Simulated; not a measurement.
## CH₈OSi: geometry relaxation

CH₈OSi, computed with RKS PBE0-D4/def2-SVP.

The input holds or restrains some coordinates. Figures and captions count atoms from 1; the log counts them from 0 in places.

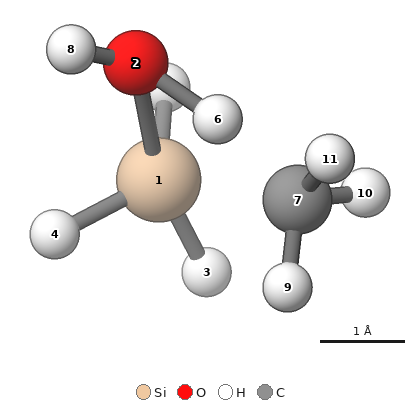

The starting structure (ball-and-stick view, seen at a tilt; atoms are numbered from 1 in the order of the input).

Results in brief:

- outcome: converged under the restraints of the input
- total energy: −11078.2739 eV
- mean-field energy: −11078.1335 eV
- dispersion energy: −0.1404 eV
- SCF solution under orbital rotations: stable
- largest force (length of the vector) at the end, held atoms and coordinates included: 1.401 eV/Å
- dipole moment: 2.25 D
- hardware: 4 threads of Arm Neoverse V1, 23 GiB of memory available, shared host
- wall time: 9 s (CPU time 31 s)
- peak memory: 0.16 GiB

The input:
```yaml
crystal:
  periodic: [false, false, false]
  atoms:
    - {symbol: Si, position_ang: [-1.015600, 0.077600, 0.255500]}
    - {symbol: O, position_ang: [0.432200, 1.178300, 0.983600]}
    - {symbol: H, position_ang: [-1.826900, -0.862400, -0.571400]}
    - {symbol: H, position_ang: [-1.179500, -0.552800, 1.566300]}
    - {symbol: H, position_ang: [-1.616700, 1.342000, -0.144300]}
    - {symbol: H, position_ang: [0.881400, 0.391200, 0.167100]}
    - {symbol: C, position_ang: [0.734500, -0.553800, -0.825100]}
    - {symbol: H, position_ang: [0.710600, 1.276600, 1.895400]}
    - {symbol: H, position_ang: [0.707100, -1.619300, -0.624900]}
    - {symbol: H, position_ang: [0.369800, -0.382400, -1.831300]}
    - {symbol: H, position_ang: [1.803000, -0.295000, -0.870900]}
basis:
  gaussian: {orbitals: def2-SVP}
hamiltonian: {xc: pbe0, dispersion: d4}
relax: {f_tol: 0.04, max_steps: 150, escape_saddle: false, constraints: [{distance: [0, 6]}, {distance: [1, 5]}, {distance: [0, 1]}, {distance: [5, 6]}]}
```

Run as:
```bash
dft run in.yaml --threads 4 --pin off --events-out ev --progress --plain --max-ram 9574MiB
```

What the program printed:
```
Functional definition: PBE0
  name "PBE0"
  cite "Adamo & Barone, J. Chem. Phys. 110, 6158 (1999) doi:10.1063/1.478522"
  cite "Perdew, Burke & Ernzerhof, Phys. Rev. Lett. 77, 3865 (1996) doi:10.1103/PhysRevLett.77.3865"
  parent pbe
  parameter a = 0.25
  parameter kappa = 0.804
  parameter beta = 0.06672455060314922
  exchange = (1 - a)*pbe_x(kappa = kappa, mu = beta*pi^2/3) + a*exact_x
  correlation = pbe_c(beta = beta)
917 factors; integrals over basis functions are off by at most 4.5e-4 eV
mean field evaluation 1: about -11072.3277 eV, gradient 5.3e1 eV
mean field evaluation 2: about -11068.5542 eV, gradient 6.9e1 eV
mean field evaluation 4: about -11077.9552 eV, gradient 2.8e0 eV
mean field evaluation 8: about -11077.9794 eV, gradient 6.3e-2 eV
mean field -11077.97944156 eV, -407.1082355532 hartree, gradient 6.8e-5 eV, S^2 0.000000; 0 other end points of the search recorded, 0 dependent functions left out
the calculation of the forces begins
reference -11077.97946785 eV, -407.1082365195 hartree; 18, 18 occupied and 68, 68 virtual orbitals, 917 factors
relax step   1: F+E_penalty+E_count = -11078.11993950 eV  Δ(F+E_penalty+E_count) = +0.000e0 eV  max|allowed force component| = 6.425e-1 eV/Å  Δτ_max = 0.0000 Å  (23 SCF iters, accepted)
  distance Si 0 - C 6 held at 2.151560 Å   reaction = +9.3303e-1 eV/Å
  distance O 1 - H 5 held at 1.219828 Å   reaction = +1.0250e0 eV/Å
  distance Si 0 - O 1 held at 1.959029 Å   reaction = -4.5413e-2 eV/Å
  distance H 5 - C 6 held at 1.378066 Å   reaction = -5.4698e-1 eV/Å
these checks for a lower state are left out or cut short: starts, cluster_reference, orbital_swaps, neighbouring_geometries, increment
917 factors; integrals over basis functions are off by at most 5.0e-4 eV
mean field evaluation 16: about -11078.0286 eV, gradient 4.1e0 eV
mean field -11078.08320815 eV, -407.1120489051 hartree, gradient 4.5e-5 eV, S^2 0.000000; 0 other end points of the search recorded, 0 dependent functions left out
the calculation of the forces begins
reference -11078.08323449 eV, -407.1120498731 hartree; 18, 18 occupied and 68, 68 virtual orbitals, 917 factors
relax step   2: F+E_penalty+E_count = -11078.22351612 eV  Δ(F+E_penalty+E_count) = -1.036e-1 eV  max|allowed force component| = 2.738e-1 eV/Å  Δτ_max = 0.1040 Å  (24 SCF iters, accepted)
  distance Si 0 - C 6 held at 2.151560 Å   reaction = +5.1786e-1 eV/Å
  distance O 1 - H 5 held at 1.219828 Å   reaction = +9.0764e-1 eV/Å
  distance Si 0 - O 1 held at 1.959029 Å   reaction = -2.3803e-1 eV/Å
  distance H 5 - C 6 held at 1.378066 Å   reaction = -4.9903e-1 eV/Å
these checks for a lower state are left out or cut short: starts, cluster_reference, orbital_swaps, neighbouring_geometries, increment
917 factors; integrals over basis functions are off by at most 5.3e-4 eV
mean field -11078.10608428 eV, -407.1128895872 hartree, gradient 3.7e-5 eV, S^2 0.000000; 0 other end points of the search recorded, 0 dependent functions left out
the calculation of the forces begins
reference -11078.10611067 eV, -407.1128905571 hartree; 18, 18 occupied and 68, 68 virtual orbitals, 917 factors
relax step   3: F+E_penalty+E_count = -11078.24622845 eV  Δ(F+E_penalty+E_count) = -2.271e-2 eV  max|allowed force component| = 1.913e-1 eV/Å  Δτ_max = 0.0561 Å  (23 SCF iters, accepted)
  distance Si 0 - C 6 held at 2.151560 Å   reaction = +2.4250e-1 eV/Å
  distance O 1 - H 5 held at 1.219828 Å   reaction = +8.4853e-1 eV/Å
  distance Si 0 - O 1 held at 1.959029 Å   reaction = -2.9640e-1 eV/Å
  distance H 5 - C 6 held at 1.378066 Å   reaction = -5.2950e-1 eV/Å
these checks for a lower state are left out or cut short: starts, cluster_reference, orbital_swaps, neighbouring_geometries, increment
917 factors; integrals over basis functions are off by at most 5.4e-4 eV
mean field -11078.09074548 eV, -407.1123258970 hartree, gradient 6.9e-5 eV, S^2 0.000000; 0 other end points of the search recorded, 0 dependent functions left out
the calculation of the forces begins
reference -11078.09077166 eV, -407.1123268590 hartree; 18, 18 occupied and 68, 68 virtual orbitals, 917 factors
relax step   4: F+E_penalty+E_count = -11078.23100463 eV  Δ(F+E_penalty+E_count) = +1.522e-2 eV  max|allowed force component| = 6.033e-1 eV/Å  Δτ_max = 0.0984 Å  (24 SCF iters, rejected (line search))
  distance Si 0 - C 6 held at 2.151560 Å   reaction = +3.4715e-1 eV/Å
  distance O 1 - H 5 held at 1.219828 Å   reaction = +8.2557e-1 eV/Å
  distance Si 0 - O 1 held at 1.959029 Å   reaction = -2.5170e-1 eV/Å
  distance H 5 - C 6 held at 1.378066 Å   reaction = -8.0607e-1 eV/Å
these checks for a lower state are left out or cut short: starts, cluster_reference, orbital_swaps, neighbouring_geometries, increment
917 factors; integrals over basis functions are off by at most 5.3e-4 eV
mean field evaluation 32: about -11078.1150 eV, gradient 1.9e-2 eV
mean field -11078.12068080 eV, -407.1134259994 hartree, gradient 3.5e-5 eV, S^2 0.000000; 0 other end points of the search recorded, 0 dependent functions left out
the calculation of the forces begins
reference -11078.12070708 eV, -407.1134269654 hartree; 18, 18 occupied and 68, 68 virtual orbitals, 917 factors
relax step   5: F+E_penalty+E_count = -11078.26094467 eV  Δ(F+E_penalty+E_count) = -1.472e-2 eV  max|allowed force component| = 1.180e-1 eV/Å  Δτ_max = 0.0479 Å  (23 SCF iters, accepted)
  distance Si 0 - C 6 held at 2.151560 Å   reaction = +2.9660e-1 eV/Å
  distance O 1 - H 5 held at 1.219828 Å   reaction = +8.1418e-1 eV/Å
  distance Si 0 - O 1 held at 1.959029 Å   reaction = -2.8125e-1 eV/Å
  distance H 5 - C 6 held at 1.378066 Å   reaction = -5.8720e-1 eV/Å
these checks for a lower state are left out or cut short: starts, cluster_reference, orbital_swaps, neighbouring_geometries, increment
917 factors; integrals over basis functions are off by at most 5.4e-4 eV
mean field -11078.13095508 eV, -407.1138035722 hartree, gradient 5.1e-5 eV, S^2 0.000000; 0 other end points of the search recorded, 0 dependent functions left out
the calculation of the forces begins
reference -11078.13098134 eV, -407.1138045373 hartree; 18, 18 occupied and 68, 68 virtual orbitals, 917 factors
relax step   6: F+E_penalty+E_count = -11078.27140443 eV  Δ(F+E_penalty+E_count) = -1.046e-2 eV  max|allowed force component| = 1.638e-1 eV/Å  Δτ_max = 0.1000 Å  (23 SCF iters, accepted)
  distance Si 0 - C 6 held at 2.151560 Å   reaction = +3.5237e-1 eV/Å
  distance O 1 - H 5 held at 1.219828 Å   reaction = +8.1687e-1 eV/Å
  distance Si 0 - O 1 held at 1.959029 Å   reaction = -3.3361e-1 eV/Å
  distance H 5 - C 6 held at 1.378066 Å   reaction = -6.3765e-1 eV/Å
these checks for a lower state are left out or cut short: starts, cluster_reference, orbital_swaps, neighbouring_geometries, increment
917 factors; integrals over basis functions are off by at most 5.5e-4 eV
mean field -11078.12312399 eV, -407.1135157849 hartree, gradient 4.2e-5 eV, S^2 0.000000; 0 other end points of the search recorded, 0 dependent functions left out
the calculation of the forces begins
reference -11078.12315029 eV, -407.1135167518 hartree; 18, 18 occupied and 68, 68 virtual orbitals, 917 factors
relax step   7: F+E_penalty+E_count = -11078.26339788 eV  Δ(F+E_penalty+E_count) = +8.007e-3 eV  max|allowed force component| = 2.515e-1 eV/Å  Δτ_max = 0.0750 Å  (23 SCF iters, rejected (line search))
  distance Si 0 - C 6 held at 2.151560 Å   reaction = +2.8802e-1 eV/Å
  distance O 1 - H 5 held at 1.219828 Å   reaction = +7.6624e-1 eV/Å
  distance Si 0 - O 1 held at 1.959029 Å   reaction = -3.1676e-1 eV/Å
  distance H 5 - C 6 held at 1.378066 Å   reaction = -5.8595e-1 eV/Å
these checks for a lower state are left out or cut short: starts, cluster_reference, orbital_swaps, neighbouring_geometries, increment
917 factors; integrals over basis functions are off by at most 5.4e-4 eV
mean field -11078.13346972 eV, -407.1138959836 hartree, gradient 3.3e-5 eV, S^2 0.000000; 0 other end points of the search recorded, 0 dependent functions left out
the calculation of the forces begins
reference -11078.13349600 eV, -407.1138969493 hartree; 18, 18 occupied and 68, 68 virtual orbitals, 917 factors
relax step   8: F+E_penalty+E_count = -11078.27391248 eV  Δ(F+E_penalty+E_count) = -2.508e-3 eV  max|allowed force component| = 2.600e-2 eV/Å  Δτ_max = 0.0366 Å  (23 SCF iters, accepted)
  distance Si 0 - C 6 held at 2.151560 Å   reaction = +3.5755e-1 eV/Å
  distance O 1 - H 5 held at 1.219828 Å   reaction = +8.2030e-1 eV/Å
  distance Si 0 - O 1 held at 1.959029 Å   reaction = -2.9857e-1 eV/Å
  distance H 5 - C 6 held at 1.378066 Å   reaction = -6.1029e-1 eV/Å
917 factors; integrals over basis functions are off by at most 5.4e-4 eV
mean field evaluation 64: about -11078.1335 eV, gradient 5.0e-4 eV
```

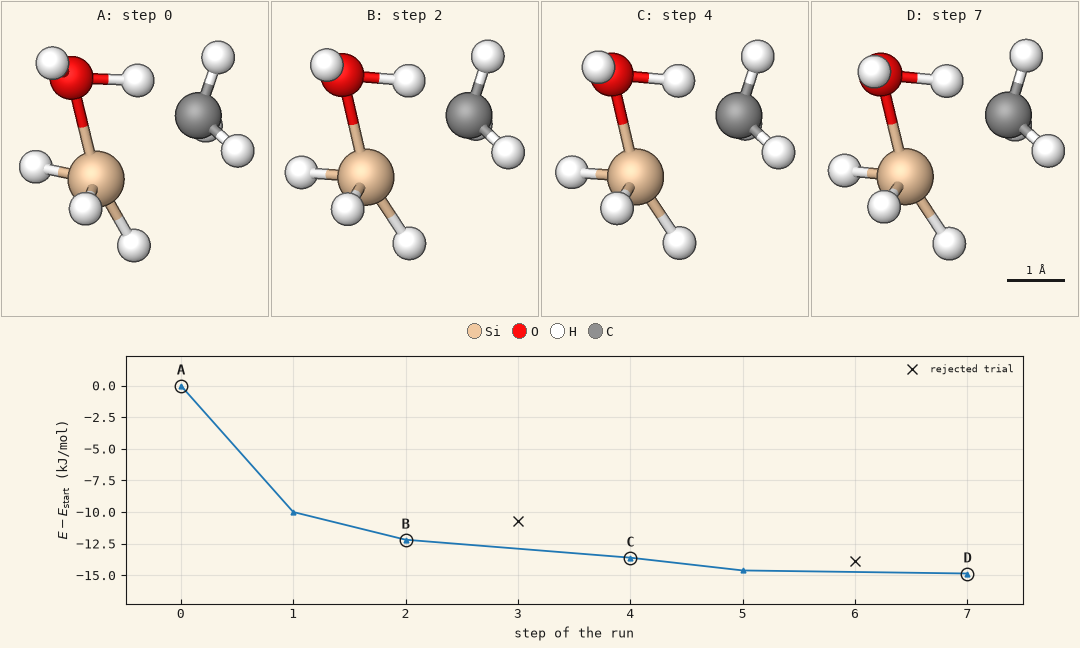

Frames of the restrained relaxation (ball-and-stick view, seen at a tilt) above the curves, on which the letters mark them (the first geometry is step 0 here and step 1 in the log).

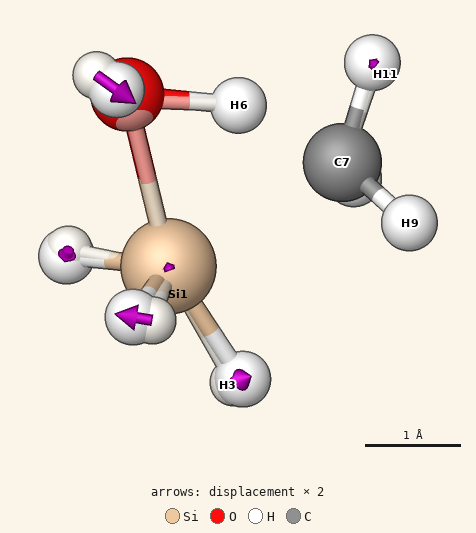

Start (faint) and end (solid) with the displacements as pink arrows, magnified 2 times (ball-and-stick view, seen at a tilt). The two geometries are laid on each other by the best rigid fit. The atom that moves furthest after the best rigid fit is H8 (0.27 Å). Largest moves by element: H 0.27 Å, O 0.07 Å, Si 0.05 Å, C 0.02 Å. Among the contacts that change: Si1–H4 1.464 → 1.502 Å, Si1–H5 1.456 → 1.491 Å, Si1–H3 1.492 → 1.517 Å, C7–H10 1.084 → 1.100 Å. Among the angles that change: Si1–O2–H8 128.7° → 112.7°, H6–O2–H8 126.6° → 112.1°, H4–Si1–H5 125.0° → 118.0°. Over 7 geometry steps the energy falls by 14.9 kJ/mol. Largest force component left free by the constraints: 0.64 eV/Å at the start, 0.026 eV/Å at the end. The line search rejected the trial steps at points 3, 6 (counted from 0) and went back. (Atoms are counted from 1 in the order of the input.)

```
mean field -11078.13346972 eV, -407.1138959836 hartree, gradient 3.3e-5 eV, S^2 0.000000; 1 other end points of the search recorded, 0 dependent functions left out
the calculation of the forces begins
reference -11078.13349600 eV, -407.1138969493 hartree; 18, 18 occupied and 68, 68 virtual orbitals, 917 factors
Total energy: -11078.27393876 eV, -407.1190581255 hartree
Atom 0 at    -0.986135     0.114032     0.262297 Å, force     0.045259    -0.255113    -0.314280 eV/Å
Atom 1 at     0.462525     1.235477     0.956229 Å, force     0.481690    -0.412032    -0.411240 eV/Å
Atom 2 at    -1.726074    -0.951418    -0.523717 Å, force     0.005258    -0.010958     0.002841 eV/Å
Atom 3 at    -1.250186    -0.381696     1.654947 Å, force     0.004612     0.006430     0.007786 eV/Å
Atom 4 at    -1.700082     1.342418    -0.191483 Å, force    -0.006329     0.000198    -0.003101 eV/Å
Atom 5 at     0.858343     0.405970     0.154216 Å, force    -0.205555     0.984533     0.975822 eV/Å
Atom 6 at     0.742475    -0.545397    -0.836007 Å, force    -0.350972    -0.304645    -0.257154 eV/Å
Atom 7 at     0.706328     1.009507     1.863917 Å, force     0.011652    -0.000854    -0.011596 eV/Å
Atom 8 at     0.710087    -1.625285    -0.635414 Å, force     0.018721     0.004169    -0.002487 eV/Å
Atom 9 at     0.369465    -0.350365    -1.852264 Å, force    -0.004307    -0.002998     0.009184 eV/Å
Atom 10 at     1.813155    -0.253244    -0.852721 Å, force    -0.000028    -0.008729     0.004226 eV/Å
Dipole moment:     0.425477    -0.149284     0.126311 e Å
```

Trajectory as extended XYZ (Å, eV, eV/Å), 8 frames, from step=1 to step=8:
```
11
Properties=species:S:1:pos:R:3:forces:R:3 step=1 energy=-11078.11994
Si   -1.0156    0.0776    0.2555    1.0390  -0.2079  -0.4152
O     0.4322    1.1783    0.9836    0.6343  -0.1227  -1.0570
H    -1.8269   -0.8624   -0.5714   -0.0628  -0.3831  -0.3469
H    -1.1795   -0.5528    1.5663   -0.2402  -0.1801   0.6425
H    -1.6167    1.3420   -0.1443   -0.5342   0.5578  -0.1101
H     0.8814    0.3912    0.1671   -0.3391   0.8746   1.2089
C     0.7345   -0.5538   -0.8251   -0.6190  -0.0858   0.0026
H     0.7106    1.2766    1.8954    0.1103  -0.2592   0.3202
H     0.7071   -1.6193   -0.6249   -0.0496  -0.5326   0.1544
H     0.3698   -0.3824   -1.8313   -0.2035   0.1381  -0.5300
H     1.8030   -0.2950   -0.8709    0.2647   0.2009   0.1306
11
Properties=species:S:1:pos:R:3:forces:R:3 step=2 energy=-11078.22352
Si   -1.0017    0.1039    0.2635    0.3546  -0.3790  -0.4045
O     0.4656    1.1921    0.9711    0.4314  -0.2019  -0.7708
H    -1.7354   -0.9039   -0.5981   -0.0894  -0.0316   0.0108
H    -1.2302   -0.4984    1.6082   -0.0808   0.0164   0.1578
H    -1.7126    1.3483   -0.1305   -0.0794   0.0990   0.0429
H     0.8762    0.3751    0.1637   -0.2330   0.8883   1.0785
C     0.7236   -0.5591   -0.8378   -0.2726  -0.1374  -0.1026
H     0.7490    1.2321    1.8927   -0.0411  -0.2534   0.0135
H     0.6866   -1.6362   -0.6363   -0.0337  -0.0775   0.0494
H     0.3816   -0.3701   -1.8624   -0.0675   0.0685  -0.0517
H     1.7972   -0.2839   -0.8342    0.1115   0.0085  -0.0233
11
Properties=species:S:1:pos:R:3:forces:R:3 step=3 energy=-11078.24623
Si   -0.9879    0.1015    0.2544   -0.0505  -0.2038  -0.1556
O     0.4723    1.2047    0.9535    0.4847  -0.2991  -0.4882
H    -1.7398   -0.9252   -0.5851    0.0787   0.0628   0.0576
H    -1.2548   -0.4524    1.6289    0.0526   0.0272  -0.0767
H    -1.7389    1.3454   -0.1148    0.0843  -0.0853  -0.0038
H     0.8872    0.3722    0.1645   -0.2463   0.9343   1.0180
C     0.7416   -0.5563   -0.8434   -0.2837  -0.2824  -0.1806
H     0.7292    1.1875    1.8878   -0.0839  -0.1913  -0.1777
H     0.6840   -1.6368   -0.6385    0.0189   0.0745  -0.0543
H     0.3842   -0.3498   -1.8647    0.0284  -0.0118   0.0803
H     1.8227   -0.2908   -0.8427   -0.0832  -0.0252  -0.0189
11
Properties=species:S:1:pos:R:3:forces:R:3 step=4 energy=-11078.23100 accepted=F
Si   -0.9830    0.1194    0.2605    0.0633  -0.5503  -0.1647
O     0.4734    1.2348    0.9480    0.3486  -0.3062  -0.8283
H    -1.7236   -0.9583   -0.5255    0.0638   0.1213   0.0110
H    -1.2524   -0.4023    1.6476    0.0564   0.0882  -0.0355
H    -1.7288    1.3368   -0.1619    0.0201   0.0589  -0.0383
H     0.8887    0.3910    0.1711   -0.2919   0.8768   1.1331
C     0.7527   -0.5679   -0.8093   -0.5411  -0.0407  -1.0042
H     0.6922    1.0975    1.8736    0.0864  -0.1248   0.2451
H     0.6498   -1.6585   -0.7028    0.3194   0.1135   0.2550
H     0.4100   -0.3322   -1.8353   -0.1345   0.0696   0.1830
H     1.8209   -0.2602   -0.8660    0.0094  -0.3063   0.2438
11
Properties=species:S:1:pos:R:3:forces:R:3 step=5 energy=-11078.26094
Si   -0.9871    0.1073    0.2584    0.0359  -0.2480  -0.2317
O     0.4705    1.2229    0.9431    0.4706  -0.3614  -0.4214
H    -1.7285   -0.9287   -0.5725    0.0245   0.0327   0.0495
H    -1.2471   -0.4365    1.6361    0.0471   0.0281  -0.0404
H    -1.7340    1.3437   -0.1254    0.0295  -0.0251  -0.0158
H     0.8834    0.3767    0.1675   -0.2660   0.9539   0.9806
C     0.7421   -0.5573   -0.8358   -0.3001  -0.2637  -0.2961
H     0.7116    1.1442    1.8774   -0.0400  -0.1180  -0.1128
H     0.6846   -1.6391   -0.6485    0.0234   0.0251  -0.0025
H     0.3835   -0.3439   -1.8557    0.0083  -0.0013   0.0773
H     1.8210   -0.2894   -0.8448   -0.0333  -0.0225   0.0133
11
Properties=species:S:1:pos:R:3:forces:R:3 step=6 energy=-11078.27140
Si   -0.9889    0.1140    0.2607    0.0820  -0.2906  -0.2874
O     0.4622    1.2379    0.9455    0.5768  -0.4734  -0.2410
H    -1.7241   -0.9483   -0.5366    0.0038   0.0106   0.0176
H    -1.2482   -0.3974    1.6503    0.0196   0.0293  -0.0180
H    -1.7186    1.3407   -0.1748    0.0114  -0.0007  -0.0001
H     0.8712    0.3928    0.1668   -0.2974   1.0455   0.9190
C     0.7422   -0.5471   -0.8327   -0.3244  -0.3489  -0.2986
H     0.7132    1.0454    1.8620   -0.0710   0.0268  -0.1380
H     0.6978   -1.6286   -0.6441    0.0126  -0.0041  -0.0079
H     0.3753   -0.3384   -1.8496    0.0031  -0.0026   0.0388
H     1.8178   -0.2710   -0.8476   -0.0166   0.0082   0.0157
11
Properties=species:S:1:pos:R:3:forces:R:3 step=7 energy=-11078.26340 accepted=F
Si   -0.9833    0.1243    0.2530   -0.0664  -0.3741  -0.1354
O     0.4655    1.2308    0.9704    0.3975  -0.2879  -0.5067
H    -1.7292   -0.9483   -0.5163   -0.0009   0.0087  -0.0242
H    -1.2327   -0.3562    1.6526   -0.0699  -0.0534   0.0092
H    -1.6961    1.3548   -0.1946    0.0203   0.0029  -0.0470
H     0.8294    0.4158    0.1389    0.0595   0.8480   1.0943
C     0.7436   -0.5535   -0.8369   -0.3354  -0.1734  -0.3064
H     0.6921    0.9747    1.8757    0.0372  -0.0251  -0.1123
H     0.7437   -1.6352   -0.6356   -0.0542   0.0781   0.0709
H     0.3609   -0.3747   -1.8523    0.0243  -0.0077  -0.0159
H     1.8061   -0.2325   -0.8550   -0.0121  -0.0160  -0.0266
11
Properties=species:S:1:pos:R:3:forces:R:3 step=8 energy=-11078.27391
Si   -0.9861    0.1140    0.2623    0.0453  -0.2551  -0.3143
O     0.4625    1.2355    0.9562    0.4817  -0.4120  -0.4112
H    -1.7261   -0.9514   -0.5237    0.0053  -0.0110   0.0028
H    -1.2502   -0.3817    1.6549    0.0046   0.0064   0.0078
H    -1.7001    1.3424   -0.1915   -0.0063   0.0002  -0.0031
H     0.8583    0.4060    0.1542   -0.2056   0.9845   0.9758
C     0.7425   -0.5454   -0.8360   -0.3510  -0.3046  -0.2572
H     0.7063    1.0095    1.8639    0.0117  -0.0009  -0.0116
H     0.7101   -1.6253   -0.6354    0.0187   0.0042  -0.0025
H     0.3695   -0.3504   -1.8523   -0.0043  -0.0030   0.0092
H     1.8132   -0.2532   -0.8527    0.0000  -0.0087   0.0042
```

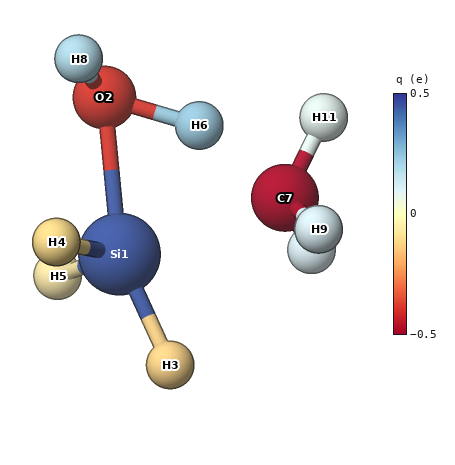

Mulliken charges, as the colour of each atom (ball-and-stick view, seen on its broad side; atoms are numbered from 1 in the order of the input). By element: Si +0.45, O −0.40, H −0.12 to +0.24 and C −0.48 e.
